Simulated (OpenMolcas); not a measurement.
## Run report: Co³⁺, multiconfigurational calculation

- system: Co³⁺, among 6 point charges of −1.5 e at 1.96 Å, octahedron (Oh), whose field is part of the energies.
- method: state-averaged SS-CASPT2, IPEA shift 0.25, imaginary shift 0.1 hartree, closed shells 3s 3p correlated, active space 6 electrons in the shell 3d, basis ANO-RCC-VDZP, DKH2 scalar Hamiltonian, spin-orbit coupling by RASSI with atomic mean-field integrals (OpenMolcas)

**Output (extracts)**
```
--- CASPT2 ---
Orbital specifications:
      -----------------------

      Symmetry species                           1   2
                                                ag  au
      Frozen orbitals                            2   3
      Inactive orbitals                          1   3
      Active orbitals                            5   0
      Secondary orbitals                         7  13
      Deleted orbitals                           0   0
      Number of basis functions                 15  19
Type of calculation                        SS-CASPT2
      Fock operator                              state-specific
      IPEA shift                                 0.25
      Real shift                                 0.00
      Imaginary shift                            0.10
      The input orbitals will be transformed to quasi-canonical
Reference energy:       -1397.1422146247
      E2 (Non-variational):      -0.3097507711
      Shift correction:          -0.0000828321
      E2 (Variational):          -0.3098336032
      Total energy:           -1397.4520482279
      Residual norm:              0.0000008379
      Reference weight:           0.95660
      Contributions to the CASPT2 correlation energy
      Active & Virtual Only:         -0.0940613631
      One Inactive Excited:          -0.1497742825
      Two Inactive Excited:          -0.0659151255
Reference energy:       -1397.1422146247
      E2 (Non-variational):      -0.3097513495
      Shift correction:          -0.0000828672
      E2 (Variational):          -0.3098342166
      Total energy:           -1397.4520488413
      Residual norm:              0.0000009035
      Reference weight:           0.95660
      Contributions to the CASPT2 correlation energy
      Active & Virtual Only:         -0.0940616271
      One Inactive Excited:          -0.1497745889
      Two Inactive Excited:          -0.0659151334
::    CASPT2 Root  1     Total energy:  -1397.45204823
::    CASPT2 Root  2     Total energy:  -1397.45204884
::    CASPT2 Root  3     Total energy:  -1397.45204938
::    CASPT2 Root  4     Total energy:  -1397.43540618
::    CASPT2 Root  5     Total energy:  -1397.43540557
--- CASPT2 ---
Orbital specifications:
      -----------------------

      Symmetry species                           1   2
                                                ag  au
      Frozen orbitals                            2   3
      Inactive orbitals                          1   3
      Active orbitals                            5   0
      Secondary orbitals                         7  13
      Deleted orbitals                           0   0
      Number of basis functions                 15  19
Type of calculation                        SS-CASPT2
      Fock operator                              state-specific
      IPEA shift                                 0.25
      Real shift                                 0.00
      Imaginary shift                            0.10
      The input orbitals will be transformed to quasi-canonical
Reference energy:       -1397.0300617202
      E2 (Non-variational):      -0.3152714316
      Shift correction:          -0.0000822856
      E2 (Variational):          -0.3153537171
      Total energy:           -1397.3454154373
      Residual norm:              0.0000002616
      Reference weight:           0.95601
      Contributions to the CASPT2 correlation energy
      Active & Virtual Only:         -0.0944909982
      One Inactive Excited:          -0.1578377906
      Two Inactive Excited:          -0.0629426428
Reference energy:       -1397.0300617202
      E2 (Non-variational):      -0.3151866538
      Shift correction:          -0.0000822343
      E2 (Variational):          -0.3152688881
      Total energy:           -1397.3453306083
      Residual norm:              0.0000002658
      Reference weight:           0.95603
      Contributions to the CASPT2 correlation energy
      Active & Virtual Only:         -0.0944668915
      One Inactive Excited:          -0.1577820162
      Two Inactive Excited:          -0.0629377461
::    CASPT2 Root  1     Total energy:  -1397.34541544
::    CASPT2 Root  2     Total energy:  -1397.34533061
::    CASPT2 Root  3     Total energy:  -1397.34444742
::    CASPT2 Root  4     Total energy:  -1397.34050367
::    CASPT2 Root  5     Total energy:  -1397.34011347
::    CASPT2 Root  6     Total energy:  -1397.34010502
::    CASPT2 Root  7     Total energy:  -1397.33646077
::    CASPT2 Root  8     Total energy:  -1397.33742231
::    CASPT2 Root  9     Total energy:  -1397.33746178
::    CASPT2 Root 10     Total energy:  -1397.33048807
::    CASPT2 Root 11     Total energy:  -1397.33014963
::    CASPT2 Root 12     Total energy:  -1397.33613712
::    CASPT2 Root 13     Total energy:  -1397.33613646
::    CASPT2 Root 14     Total energy:  -1397.33618106
::    CASPT2 Root 15     Total energy:  -1397.32628332
::    CASPT2 Root 16     Total energy:  -1397.32635916
::    CASPT2 Root 17     Total energy:  -1397.32638256
::    CASPT2 Root 18     Total energy:  -1397.32310353
::    CASPT2 Root 19     Total energy:  -1397.32033080
::    CASPT2 Root 20     Total energy:  -1397.32014755
::    CASPT2 Root 21     Total energy:  -1397.31993848
::    CASPT2 Root 22     Total energy:  -1397.31632413
::    CASPT2 Root 23     Total energy:  -1397.31632361
::    CASPT2 Root 24     Total energy:  -1397.31639768
::    CASPT2 Root 25     Total energy:  -1397.30700571
::    CASPT2 Root 26     Total energy:  -1397.30679847
::    CASPT2 Root 27     Total energy:  -1397.30041843
::    CASPT2 Root 28     Total energy:  -1397.29791795
::    CASPT2 Root 29     Total energy:  -1397.29797073
::    CASPT2 Root 30     Total energy:  -1397.29793483
--- CASPT2 ---
Orbital specifications:
      -----------------------

      Symmetry species                           1   2
                                                ag  au
      Frozen orbitals                            2   3
      Inactive orbitals                          1   3
      Active orbitals                            5   0
      Secondary orbitals                         7  13
      Deleted orbitals                           0   0
      Number of basis functions                 15  19
Type of calculation                        SS-CASPT2
      Fock operator                              state-specific
      IPEA shift                                 0.25
      Real shift                                 0.00
      Imaginary shift                            0.10
      The input orbitals will be transformed to quasi-canonical
Reference energy:       -1396.9816176831
      E2 (Non-variational):      -0.3106063429
      Shift correction:          -0.0000737088
      E2 (Variational):          -0.3106800517
      Total energy:           -1397.2922977348
      Residual norm:              0.0000000662
      Reference weight:           0.95824
      Contributions to the CASPT2 correlation energy
      Active & Virtual Only:         -0.0928688729
      One Inactive Excited:          -0.1545173226
      Two Inactive Excited:          -0.0632201475
Reference energy:       -1396.9746329090
      E2 (Non-variational):      -0.3142935609
      Shift correction:          -0.0000793779
      E2 (Variational):          -0.3143729389
      Total energy:           -1397.2890058478
      Residual norm:              0.0000001961
      Reference weight:           0.95669
      Contributions to the CASPT2 correlation energy
      Active & Virtual Only:         -0.0933752415
      One Inactive Excited:          -0.1599926322
      Two Inactive Excited:          -0.0609256872
::    CASPT2 Root  1     Total energy:  -1397.29229773
::    CASPT2 Root  2     Total energy:  -1397.28900585
::    CASPT2 Root  3     Total energy:  -1397.28957387
::    CASPT2 Root  4     Total energy:  -1397.29041136
::    CASPT2 Root  5     Total energy:  -1397.28342669
::    CASPT2 Root  6     Total energy:  -1397.28327824
::    CASPT2 Root  7     Total energy:  -1397.28335832
::    CASPT2 Root  8     Total energy:  -1397.27760526
::    CASPT2 Root  9     Total energy:  -1397.27745194
::    CASPT2 Root 10     Total energy:  -1397.27314946
::    CASPT2 Root 11     Total energy:  -1397.27902536
::    CASPT2 Root 12     Total energy:  -1397.27152494
::    CASPT2 Root 13     Total energy:  -1397.27153527
::    CASPT2 Root 14     Total energy:  -1397.27124984
::    CASPT2 Root 15     Total energy:  -1397.27528986
::    CASPT2 Root 16     Total energy:  -1397.27477966
::    CASPT2 Root 17     Total energy:  -1397.27455195
::    CASPT2 Root 18     Total energy:  -1397.26595358
::    CASPT2 Root 19     Total energy:  -1397.26617517
::    CASPT2 Root 20     Total energy:  -1397.26048116
::    CASPT2 Root 21     Total energy:  -1397.26046094
::    CASPT2 Root 22     Total energy:  -1397.26050781
::    CASPT2 Root 23     Total energy:  -1397.24938485
::    CASPT2 Root 24     Total energy:  -1397.25429058
::    CASPT2 Root 25     Total energy:  -1397.25427090
::    CASPT2 Root 26     Total energy:  -1397.25436737
::    CASPT2 Root 27     Total energy:  -1397.23837958
::    CASPT2 Root 28     Total energy:  -1397.23837564
::    CASPT2 Root 29     Total energy:  -1397.21051408
::    CASPT2 Root 30     Total energy:  -1397.20645068
```

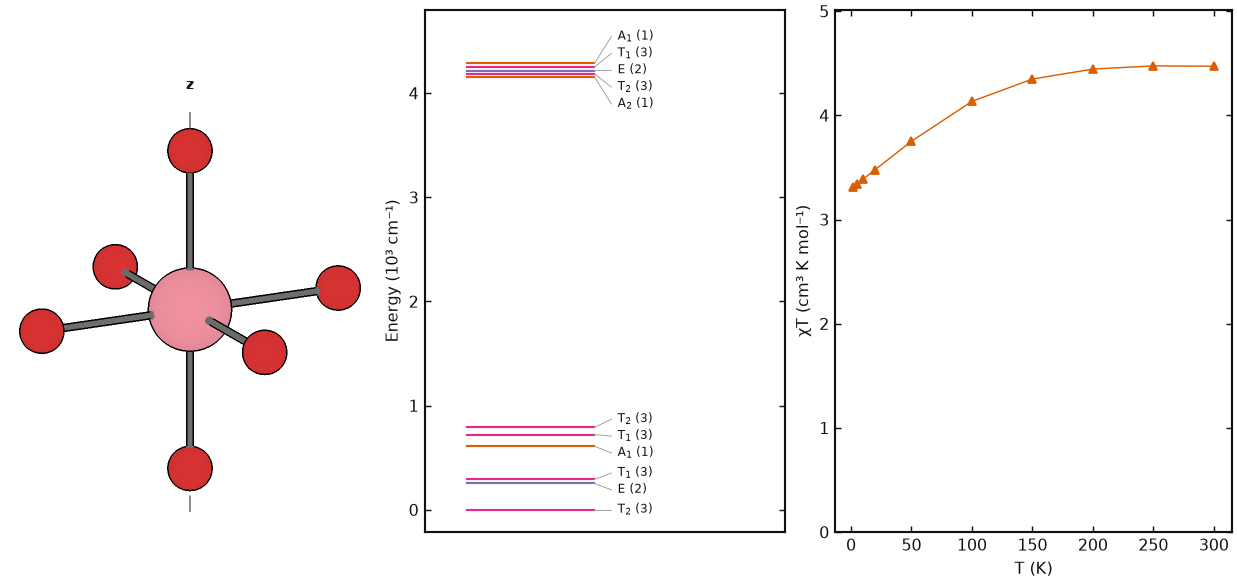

**Figure 1.** Co³⁺ (3d⁶) among 6 point charges of −1.5 e at 1.96 Å, arranged as: octahedron (Oh), with its levels and susceptibility. Labels give the representation in O, Td, D4 or D3 as the site allows (double group for half-integer spin) where it could be assigned and, in brackets, the degeneracy; spin-free states, where drawn, share the zero of the spin-orbit levels. Powder susceptibility by Van Vleck's formula. The ground level is T₂, 3-fold degenerate, 100 % from states of spin multiplicity 5. The next level lies at 253 cm⁻¹ (E). χT is 3.31 cm³ K mol⁻¹ at 2 K and 4.47 at 300 K, an effective moment of 5.98 μB.

**Input file**
```
&GATEWAY
Coord
1

Co 0.0 0.0 0.0
Basis=ANO-RCC-VDZP
Group=XYZ
NoMove
AngMom=0.0 0.0 0.0
AMFI
XField
3 Angstrom 0
1.960000 0.000000 0.000000 -1.500000
0.000000 1.960000 0.000000 -1.500000
0.000000 0.000000 1.960000 -1.500000
&SEWARD
&RASSCF
FileOrb=start.orb
Symmetry=1
Spin=5
nActEl=6 0 0
Inactive=3 6
Ras2=5 0
CIRoot=5 5 1
SDav=5
CIMx=300
Iter=120 100
PrWF=0.3
OrbListing=Nothing
MaxOrb=0
>>> COPY $Project.JobIph JOB001
&RASSCF
FileOrb=start.orb
Symmetry=1
Spin=3
nActEl=6 0 0
Inactive=3 6
Ras2=5 0
CIRoot=45 45 1
SDav=45
CIMx=300
Iter=120 100
PrWF=0.3
OrbListing=Nothing
MaxOrb=0
>>> COPY $Project.JobIph JOB002
&RASSCF
FileOrb=start.orb
Symmetry=1
Spin=1
nActEl=6 0 0
Inactive=3 6
Ras2=5 0
CIRoot=50 50 1
SDav=50
CIMx=300
Iter=120 100
PrWF=0.3
OrbListing=Nothing
MaxOrb=0
>>> COPY $Project.JobIph JOB003
&RASSI
NrOfJobIphs=3 5 45 50
1 2 3 4 5
1 2 3 4 5 6 7 8 9 10 11 12 13 14 15 16 17 18 19 20 21 22 23 24 25 26 27
28 29 30 31 32 33 34 35 36 37 38 39 40 41 42 43 44 45
1 2 3 4 5 6 7 8 9 10 11 12 13 14 15 16 17 18 19 20 21 22 23 24 25 26 27
28 29 30 31 32 33 34 35 36 37 38 39 40 41 42 43 44 45 46 47 48 49 50
IphNames
JOB001
JOB002
JOB003
EJob
SpinOrbit
DIPRint=1.0
SOCoupling=1000.0
Subsets=2
Property=9
'ANGMOM' 1 'ANGMOM' 2 'ANGMOM' 3 'MLTPL  1' 1 'MLTPL  1' 2 'MLTPL  1' 3
'AMFI' 1 'AMFI' 2 'AMFI' 3
SOProperty=3
'ANGMOM' 1 'ANGMOM' 2 'ANGMOM' 3
>>> COPY JOB001 $Project.JobIph
&CASPT2
Multistate=5 1 2 3 4 5
NoMult
Frozen=2 3
IPEA=0.25
Imaginary=0.1
MaxIter=60
WThr=0.0 0.3 0.05
PrWF=0.5
NoMix
>>> COPY JOB002 $Project.JobIph
&CASPT2
Multistate=45 1 2 3 4 5 6 7 8 9 10 11 12 13 14 15 16 17 18 19 20 21 22
23 24 25 26 27 28 29 30 31 32 33 34 35 36 37 38 39 40 41 42 43 44 45
NoMult
Frozen=2 3
IPEA=0.25
Imaginary=0.1
MaxIter=60
WThr=0.0 0.3 0.05
PrWF=0.5
NoMix
>>> COPY JOB003 $Project.JobIph
&CASPT2
Multistate=50 1 2 3 4 5 6 7 8 9 10 11 12 13 14 15 16 17 18 19 20 21 22
23 24 25 26 27 28 29 30 31 32 33 34 35 36 37 38 39 40 41 42 43 44 45 46
47 48 49 50
NoMult
Frozen=2 3
IPEA=0.25
Imaginary=0.1
MaxIter=60
WThr=0.0 0.3 0.05
PrWF=0.5
NoMix
```

The file start.orb holds starting orbitals from an earlier step. A driver script formed the levels outside the program, from RASSI's spin-orbit matrix and the CASPT2 energies (for multi-state variants, the effective Hamiltonian), averaged over the components of each term or state. The log and the time are those of the CASPT2 step.

**Summary**

| quantity | value |
| --- | --- |
| outcome | converged; degenerate states are split by up to 308 cm⁻¹ |
| energy of the lowest spin-free term | −1397.45205 hartree |
| energy of the lowest spin-orbit level | −1397.45450 hartree |
| CASPT2 correlation energy | −0.3098 hartree |
| largest spread among components of a term | 308.5 cm⁻¹ |
| lowest reference weight | 0.946 |
| hardware | 1 CPU thread, shared host |
| wall time | 3.8 s |

**Notes**

The components of ¹T1, which symmetry makes degenerate, are split by 308 cm⁻¹ in CASPT2, and those of 13 more by over 50 cm⁻¹. This is an artefact; the levels of such states rest on averages and are uncertain by about as much. Limits: point charges lack covalency, field too small at true ligand charges; small active space favours high spin, ground spin may be wrong.
